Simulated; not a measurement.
**AlRu: electron–phonon coupling**

This session takes AlRu and sets out to relax to small forces and stress and compute electron–phonon coupling and what follows from it.

Program: an electronic-structure code. Level of theory: DFT PBE, scalar-relativistic, plane waves, PAW. These are calculated values, not measurements.

1 further run of the same task is left out (set aside as unsound or not needed).

## Step 1: Starting point

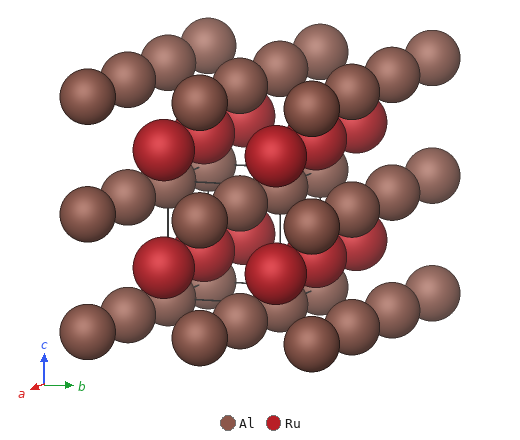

The starting structure, seen slightly off an axis (aluminium brown, ruthenium red). 3×2×2 cells are drawn. Atoms on the faces are drawn again on the opposite ones.

As a file:

```
CELL_PARAMETERS angstrom
3.00408 0.00000 0.00000
0.00000 3.00408 0.00000
0.00000 0.00000 3.00408
ATOMIC_POSITIONS crystal
Al 0.00000 0.00000 0.00000
Ru 0.50000 0.50000 0.50000
```

It is the result of an earlier relaxation at this level (volume 13.56 Å³/atom; gap on the mesh: none (metal)).

## Step 2: Tight relaxation for the response runs, with the smearing for a metal

The response runs start from a cell at rest, found with their own mesh and filling of the bands.

Contents of input.yaml:

```yaml
crystal:
  lattice:
    - [3.0040846981, 0.0, 0.0]
    - [0.0, 3.0040846981, 0.0]
    - [0.0, 0.0, 3.0040846981]
  atoms:
    - { symbol: Al, position: [0.0, 0.0, 0.0] }
    - { symbol: Ru, position: [0.5, 0.5, 0.5] }
basis:
  ecutwfc: 420
kpoints:
  mp_grid: { grid: [16, 16, 16] }
hamiltonian:
  xc: pbe
scf:
  occupations: { method: fermi_dirac, width: 0.15 }
output:
  forces: true
  stress: true
  eigenvalues: true
relax:
  adjacent_minimum: "off"
  f_tol: 0.001
  max_steps: 60
  cell: { stress_tol: 0.01 }
```

Started as:

```console
dft run input.yaml --threads 2 --pin off --max-ram 5120MiB --backend cpu --events-out ev --progress --plain --runs-dir out
```

Output:

```text
Warning: RAYON_NUM_THREADS=2 ignored (pool sized by the plan → 2); use --threads N
Engine: dft, x86_64-unknown-linux-gnu
Pseudopotentials: kind: paw
Pseudopotential: Al, paw, valence charge 3, recommended cutoff 420 eV (normal), Al.paw
Pseudopotential: Ru, paw, valence charge 16, recommended cutoff 420 eV (normal), Ru.paw
Functional definition: PBE
  parameter kappa = 0.804
  parameter beta = 0.06672455060314922
  exchange = pbe_x(kappa = kappa, mu = beta*pi^2/3)
  correlation = pbe_c(beta = beta)
Crystal: 2 atoms, lattice volume = 27.110 Å³
Basis set: ecut = 420 eV, 515 PW (Γ), exchange–correlation on 48×48×48 points (8 copies of the dense FFT grid, shifted against one another)
Bands: 14, of which v1, the nominal top of the filled ones, is band 10 counted from 1 (9 counted from 0)
Symmetry: 48 space group operations
Space group: Pm-3m (ITA 221), of the structure as read, at distance tolerance 3.0e-5 Å
k-points: 165 of 4096
Non-local potential: Al, projectors of the file, l = 0: 2, l = 1: 2, l = 2: 1
Non-local potential: Ru, projectors of the file, l = 0: 3, l = 1: 2, l = 2: 2, l = 3: 1
PAW form: soft (Blöchl's): semilocal exchange-correlation on the pseudo side does not see the compensation charge
PAW one-centre angular grid: Al, 110 points (default); XC on 64 Gauss nodes
PAW one-centre angular grid: Ru, 590 points (default); XC on 64 Gauss nodes
Initial density: superposition of atomic densities (neutral atoms: chi_scale 0, normalization atom), corrected by the library's trained network
Initial wavefunctions: pseudopotential atomic-orbital guess
Functional: x = pbe(κ = 0.804, μ = 0.2195149727645171), c = pbe(β = 0.06672455060314922)
SCF iter   1: F=—  HF=-6417.526684 eV  |F-HF|=—  |Δ(HF+E_count)|=         —  Δρ=3.28e-3  dr2=3.23e-3  ethr=1.77e-3  ⟨swp⟩=5.0  Hψ=11170  notcnv=0
preconditioner: auto → none  [metal: Δε(μ)=0.017 eV  Ē_g=8.774 eV  σ=0.150 eV  W_gap=0.03  n_scr=6 (ndim 8)  ℏωp=23.7 eV  f_vac=0.000  D(μ)=1.56/eV (n_scr^D=18)  sad-step TF]
SCF iter   2: F=—  HF=-6417.526444 eV  |F-HF|=—  |Δ(HF+E_count)|=   2.40e-4  Δρ=2.04e-3  dr2=1.43e-3  ethr=1.70e-5  ⟨swp⟩=2.4  Hψ=4172  notcnv=0
SCF iter   3: F=—  HF=-6417.526181 eV  |F-HF|=—  |Δ(HF+E_count)|=   2.63e-4  Δρ=2.73e-4  dr2=1.22e-5  ethr=7.54e-6  ⟨swp⟩=2.1  Hψ=2918  notcnv=0
SCF iter   4: F=—  HF=-6417.526159 eV  |F-HF|=—  |Δ(HF+E_count)|=   2.23e-5  Δρ=8.56e-5  dr2=7.36e-7  ethr=6.41e-8  ⟨swp⟩=2.2  Hψ=3280  notcnv=0
iter 5 did not close the SCF: its close was put off for the readings that it lacked (scf_convergence_deferred on its scf_iter line)
SCF iter   5: F=-6417.526159 eV  HF=-6417.526159 eV  |F-HF|=2.25e-9  |Δ(HF+E_count)|=   1.24e-7  Δρ=1.18e-5  dr2=8.90e-9  ethr=3.88e-9  ⟨swp⟩=2.1  Hψ=3818  notcnv=0
SCF iter   6: F=-6417.526159 eV  HF=-6417.526159 eV  |F-HF|=3.82e-11  |Δ(HF+E_count)|=  5.77e-10  Δρ=2.85e-6  dr2=4.06e-10  ethr=4.68e-11  ⟨swp⟩=2.2  Hψ=7239  notcnv=0
SCF 1 converged in 6 iterations: F = -6417.526159 eV  dr2 = 4.06e-10
relax step   1: F+E_penalty+E_count = -6417.52615877 eV  Δ(F+E_penalty+E_count) = +0.000e0 eV  max|allowed force component| = 3.070e-29 eV/Å  Δτ_max = 0.0000 Å  P = +0.397 GPa  Ω = 27.110 Å³  (6 SCF iters, dr2 threshold 1.00e-7 eV, accepted)
Crystal: 2 atoms, lattice volume = 27.178 Å³
Initial density: handed on by an earlier stage of this run
Initial wavefunctions: those handed on with the density
iter 1 solved again at ethr=1.74e-7 eV; its pass at ethr=3.10e-3 eV (dr2=3.31e-5 eV) is discarded
SCF iter   1: F=—  HF=-6417.526221 eV  |F-HF|=—  |Δ(HF+E_count)|=         —  Δρ=2.94e-4  dr2=3.31e-5  ethr=1.74e-7  ⟨swp⟩=2.1  Hψ=12695  notcnv=0
preconditioner: auto → none  [metal: Δε(μ)=0.007 eV  Ē_g=8.766 eV  σ=0.150 eV  W_gap=0.01  n_scr=6 (ndim 8)  ℏωp=23.6 eV  f_vac=0.000  D(μ)=1.56/eV (n_scr^D=18)]
SCF iter   2: F=—  HF=-6417.526193 eV  |F-HF|=—  |Δ(HF+E_count)|=   2.80e-5  Δρ=9.97e-5  dr2=3.25e-6  ethr=1.74e-7  ⟨swp⟩=1.5  Hψ=2644  notcnv=0
iter 3 did not close the SCF: its close was put off for the readings that it lacked (scf_convergence_deferred on its scf_iter line)
SCF iter   3: F=-6417.526192 eV  HF=-6417.526192 eV  |F-HF|=6.99e-8  |Δ(HF+E_count)|=   8.94e-7  Δρ=1.83e-5  dr2=9.67e-8  ethr=1.71e-8  ⟨swp⟩=1.8  Hψ=2759  notcnv=0
iter 4 did not close the SCF: its close was put off for the readings that it lacked (scf_convergence_deferred on its scf_iter line)
SCF iter   4: F=-6417.526192 eV  HF=-6417.526192 eV  |F-HF|=4.03e-10  |Δ(HF+E_count)|=   1.69e-8  Δρ=2.26e-6  dr2=3.01e-10  ethr=5.09e-10  ⟨swp⟩=2.2  Hψ=3087  notcnv=0
iter 5 did not close the SCF: its close was put off for the readings that it lacked (scf_convergence_deferred on its scf_iter line)
SCF iter   5: F=-6417.526192 eV  HF=-6417.526192 eV  |F-HF|=1.73e-11  |Δ(HF+E_count)|=  4.64e-10  Δρ=3.48e-7  dr2=1.88e-11  ethr=1.58e-12  ⟨swp⟩=2.1  Hψ=3792  notcnv=0
SCF iter   6: F=-6417.526192 eV  HF=-6417.526192 eV  |F-HF|=2.73e-12  |Δ(HF+E_count)|=  6.37e-12  Δρ=7.16e-8  dr2=1.74e-13  ethr=1.00e-12  ⟨swp⟩=1.0  Hψ=5280  notcnv=0
SCF 2 converged in 6 iterations: F = -6417.526192 eV  dr2 = 1.74e-13
relax step   2: F+E_penalty+E_count = -6417.52619206 eV  Δ(F+E_penalty+E_count) = -3.329e-5 eV  max|allowed force component| = 4.648e-29 eV/Å  Δτ_max = 0.0000 Å  P = -0.104 GPa  Ω = 27.178 Å³  energy of the carried Pulay correction = -2.780e-5 eV  (6 SCF iters, dr2 threshold 2.00e-7 eV, accepted)
Crystal: 2 atoms, lattice volume = 27.164 Å³
iter 1 solved again at ethr=7.95e-9 eV; its pass at ethr=3.10e-3 eV (dr2=1.51e-6 eV) is discarded
SCF iter   1: F=—  HF=-6417.526224 eV  |F-HF|=—  |Δ(HF+E_count)|=         —  Δρ=6.23e-5  dr2=1.50e-6  ethr=7.95e-9  ⟨swp⟩=2.1  Hψ=12599  notcnv=0
preconditioner: auto → none  [metal: Δε(μ)=0.007 eV  Ē_g=8.769 eV  σ=0.150 eV  W_gap=0.01  n_scr=6 (ndim 8)  ℏωp=23.6 eV  f_vac=0.000  D(μ)=1.56/eV (n_scr^D=18)]
SCF iter   2: F=—  HF=-6417.526202 eV  |F-HF|=—  |Δ(HF+E_count)|=   2.13e-5  Δρ=2.03e-5  dr2=1.29e-7  ethr=7.88e-9  ⟨swp⟩=2.0  Hψ=3047  notcnv=0
iter 3 did not close the SCF: its close was put off for the readings that it lacked (scf_convergence_deferred on its scf_iter line)
SCF iter   3: F=-6417.526202 eV  HF=-6417.526202 eV  |F-HF|=4.29e-9  |Δ(HF+E_count)|=   3.65e-8  Δρ=4.33e-6  dr2=5.69e-9  ethr=6.77e-10  ⟨swp⟩=1.4  Hψ=2523  notcnv=0
iter 4 did not close the SCF: its close was put off for the readings that it lacked (scf_convergence_deferred on its scf_iter line)
SCF iter   4: F=-6417.526202 eV  HF=-6417.526202 eV  |F-HF|=1.73e-11  |Δ(HF+E_count)|=   1.10e-9  Δρ=4.77e-7  dr2=1.49e-11  ethr=2.99e-11  ⟨swp⟩=2.2  Hψ=2963  notcnv=0
iter 5 did not close the SCF: its close was put off for the readings that it lacked (scf_convergence_deferred on its scf_iter line)
SCF iter   5: F=-6417.526202 eV  HF=-6417.526202 eV  |F-HF|=9.09e-13  |Δ(HF+E_count)|=  2.18e-11  Δρ=1.03e-7  dr2=2.26e-12  ethr=1.00e-12  ⟨swp⟩=1.7  Hψ=2435  notcnv=0
SCF iter   6: F=-6417.526202 eV  HF=-6417.526202 eV  |F-HF|=1.82e-12  |Δ(HF+E_count)|=    0.00e0  Δρ=2.07e-8  dr2=5.78e-14  ethr=1.00e-12  ⟨swp⟩=1.3  Hψ=5333  notcnv=0
SCF 3 converged in 6 iterations: F = -6417.526202 eV  dr2 = 5.78e-14
relax step   3: F+E_penalty+E_count = -6417.52620241 eV  Δ(F+E_penalty+E_count) = -1.035e-5 eV  max|allowed force component| = 4.799e-30 eV/Å  Δτ_max = 0.0000 Å  P = -0.000 GPa  Ω = 27.164 Å³  energy of the carried Pulay correction = -2.201e-5 eV  (6 SCF iters, dr2 threshold 2.71e-8 eV, accepted)
Initial wavefunctions: pseudopotential atomic-orbital guess (no wavefunctions were taken with the density)
iter 1 solved again at ethr=8.55e-9 eV; its pass at ethr=3.10e-3 eV (dr2=1.62e-6 eV) is discarded
SCF iter   1: F=—  HF=-6417.526244 eV  |F-HF|=—  |Δ(HF+E_count)|=         —  Δρ=4.00e-6  dr2=1.23e-9  ethr=8.55e-9  ⟨swp⟩=3.0  Hψ=18285  notcnv=0
preconditioner: auto → none  [metal: Δε(μ)=0.007 eV  Ē_g=8.770 eV  σ=0.150 eV  W_gap=0.01  n_scr=6 (ndim 8)  ℏωp=23.6 eV  f_vac=0.000  D(μ)=1.56/eV (n_scr^D=18)]
SCF iter   2: F=—  HF=-6417.526223 eV  |F-HF|=—  |Δ(HF+E_count)|=   2.10e-5  Δρ=2.00e-6  dr2=2.89e-10  ethr=6.45e-12  ⟨swp⟩=2.0  Hψ=3937  notcnv=0
SCF iter   3: F=—  HF=-6417.526223 eV  |F-HF|=—  |Δ(HF+E_count)|=  1.38e-10  Δρ=8.98e-7  dr2=4.79e-11  ethr=1.52e-12  ⟨swp⟩=1.0  Hψ=2310  notcnv=0
iter 4 did not close the SCF: its close was put off for the readings that it lacked (scf_convergence_deferred on its scf_iter line)
SCF iter   4: F=-6417.526223 eV  HF=-6417.526223 eV  |F-HF|=9.09e-13  |Δ(HF+E_count)|=  4.91e-11  Δρ=4.27e-8  dr2=1.42e-13  ethr=2.52e-13 (applied; sched 1.00e-12)  ⟨swp⟩=2.8  Hψ=3923  notcnv=0
iter 5 did not close the SCF: its close was put off for the readings that it lacked (scf_convergence_deferred on its scf_iter line)
SCF iter   5: F=-6417.526223 eV  HF=-6417.526223 eV  |F-HF|=0.00e0  |Δ(HF+E_count)|=    0.00e0  Δρ=1.02e-8  dr2=1.30e-14  ethr=4.21e-15 (applied; sched 1.00e-12)  ⟨swp⟩=1.0  Hψ=2330  notcnv=0
iter 6 did not close the SCF: its close was put off for the readings that it lacked (scf_convergence_deferred on its scf_iter line)
SCF iter   6: F=-6417.526223 eV  HF=-6417.526223 eV  |F-HF|=1.82e-12  |Δ(HF+E_count)|=    0.00e0  Δρ=5.12e-10  dr2=5.99e-17  ethr=4.21e-15 (applied; sched 1.00e-12)  ⟨swp⟩=1.0  Hψ=2310  notcnv=0
iter 7 did not close the SCF: its close was put off for the readings that it lacked (scf_convergence_deferred on its scf_iter line)
SCF iter   7: F=-6417.526223 eV  HF=-6417.526223 eV  |F-HF|=9.09e-13  |Δ(HF+E_count)|=  9.09e-13  Δρ=1.77e-10  dr2=7.68e-18  ethr=4.21e-15 (applied; sched 1.00e-12)  ⟨swp⟩=1.0  Hψ=2310  notcnv=0
SCF iter   8: F=-6417.526223 eV  HF=-6417.526223 eV  |F-HF|=0.00e0  |Δ(HF+E_count)|=  9.09e-13  Δρ=4.16e-11  dr2=3.08e-19  ethr=1.00e-12  ⟨swp⟩=1.7  Hψ=5449  notcnv=0
SCF 4 converged in 8 iterations: F = -6417.526223 eV  dr2 = 3.08e-19
relax step   4: F+E_penalty+E_count = -6417.52622331 eV  Δ(F+E_penalty+E_count) = -2.090e-5 eV  max|allowed force component| = 8.949e-30 eV/Å  Δτ_max = 0.0000 Å  P = -0.000 GPa  Ω = 27.164 Å³  stress off target by 3.81e-5 GPa  SCF on the basis re-selected at this cell (its energy is not comparable with the rows above)  (8 SCF iters)
basis re-selected at this cell: Δ(F+E_penalty+E_count) = -2.090e-5 eV, ΔP = +0.000 GPa vs the last step (what re-selecting the basis moved, of the pressure what is left beyond the Pulay correction that the steps carried, after the strain that the cell walked since its last selection, with what the two solves' SCF thresholds leave and, on support functions, any second-order correction that the steps lacked; it is no measure of the basis error at this ecutwfc). This SCF's stress stands 3.81e-5 GPa from its target on what of the cell is left free (relax.cell.stress_tol is 1.00e-2 GPa) and its largest allowed force component is 8.95e-30 eV/Å (relax.f_tol is 1.00e-3 eV/Å): within both
SCF converged after 8 iterations
Free energy (F): -6417.526223 eV
Harris-Foulkes:  -6417.526223 eV  (|F-HF|=0.00e0)
Internal energy: -6417.411746 eV  (E = F + TS)
E sigma→0 (E₀):  -6417.468984 eV
Entropy (-TS):   -0.114478 eV (-57.239 meV/atom)
Fermi energy:    15.878348 eV
--- Per-component energies (eV) ---
  E_band       = -124.526107
  E_kinetic    = 542.566888
  E_local      = -1811.918431  (includes V_loc(G=0)·N_el)
  E_nonlocal   = 354.583226
  E_hartree    = 643.707683
  E_xc         = -231.941609
  E_vxc        = -270.348293  (∫ρ·V_xc dr)
  E_paw        = -3929.173289  (= ΣΔE_a)
  E_vpaw       = -226.824695  (= ΣTr[D̂ρ^β])
  E_aug_tail   = -0.000169  (compensation charges beyond the density's cutoff)
  E_ewald      = -1985.236045
  E_smearing   = -0.114478  (= −TS)
  E_closure    = 0.000000  (closes the sum)
  Σ components = -6417.526223   (vs F -6417.526223, Δ=0.00e0)
--- Forces (eV/Å), atoms counted from 1 ---
  atom   1  Al     0.00000000    -0.00000000    -0.00000000
  atom   2  Ru    -0.00000000     0.00000000     0.00000000
  max |Σ_I F_I| component: 1.79e-29 eV/Å
--- Stress (GPa, compression-positive) ---
       -0.000038      -0.000000      -0.000000
       -0.000000      -0.000038      -0.000000
       -0.000000      -0.000000      -0.000038
  P = ⅓ Tr σ = -0.0000 GPa (-0.000 kbar)
--- Band table (eV; the first three rows and the last of 165) ---
  k-point 0: bands = ["-55.9514", "-25.9042", "-25.9042", "-25.9042", "6.2597", "12.3481", "12.3481", "16.0111", "16.0111", "16.0111", "21.8482", "21.8482", "21.8482", "26.6822"]
  k-point 1: bands = ["-55.9509", "-25.9118", "-25.9035", "-25.9035", "6.3338", "12.3737", "12.3741", "15.9178", "15.9178", "16.0202", "21.4694", "21.9982", "21.9982", "26.5172"]
  k-point 2: bands = ["-55.9493", "-25.9335", "-25.9017", "-25.9017", "6.5533", "12.4343", "12.4495", "15.6714", "15.6714", "16.0461", "20.6162", "22.4146", "22.4146", "26.0722"]
  k-point 164: bands = ["-55.9084", "-26.0561", "-26.0561", "-26.0561", "11.2885", "11.2885", "11.2885", "17.4285", "17.4285", "18.3305", "19.9321", "19.9321", "19.9321", "24.2374"]
--- Relaxed structure (3 steps of the walk, 3 accepted, 1 SCFs on fresh bases) ---
  F+E_penalty+E_count = -6417.52622331 eV   max|allowed force component| = 8.949e-30 eV/Å   (the final SCF, on the basis selected at the relaxed cell)
  cell:  # Å, volume = 27.1636 Å³
    - [3.006047981469489, -2.5679065925163143e-34, 6.419766481290786e-35]
    - [-2.5679065925163143e-34, 3.006047981469489, 3.209883240645393e-35]
    - [6.419766481290786e-35, 3.209883240645393e-35, 3.006047981469489]
  atoms:
    - { symbol: Al, position: [-3.443428307396556e-37, 2.086926244959721e-38, -2.0869262469033223e-38] }
    - { symbol: Ru, position: [0.5, 0.5, 0.5] }
```

Run time: 11 s. Hardware: 2 threads of Intel Xeon at 2.70GHz, shared host; peak memory 0.39 GiB.

Relaxation path:

```csv
step,E - E(step 1) (eV/cell),largest force component (eV/Å),pressure (GPa),volume (Å³)
1,0.0000,0.0000,0.40,27.11
2,0.0000,0.0000,-0.10,27.18
3,0.0000,0.0000,0.00,27.16
4,-0.0001,0.0000,0.00,27.16
```

Step 1 is the start. Step 4 repeats the geometry before it on a plane-wave basis chosen anew for that cell, so its energy need not be comparable with the rows above.

|  | before | after | change |
| --- | --- | --- | --- |
| a (Å) | 3.004 | 3.006 | +0.1 % |
| b (Å) | 3.004 | 3.006 | +0.1 % |
| c (Å) | 3.004 | 3.006 | +0.1 % |
| volume (Å³/atom) | 13.56 | 13.58 | +0.2 % |
| shortest distance (Å) | 2.602 | 2.603 | +0.1 % |
| space group (0.01 Å) | Pm-3m | Pm-3m | same |

Forces and stress were held to the start's 48 operations: a distortion of lower symmetry was not tested.

(Part 1 of 2 ends here.)
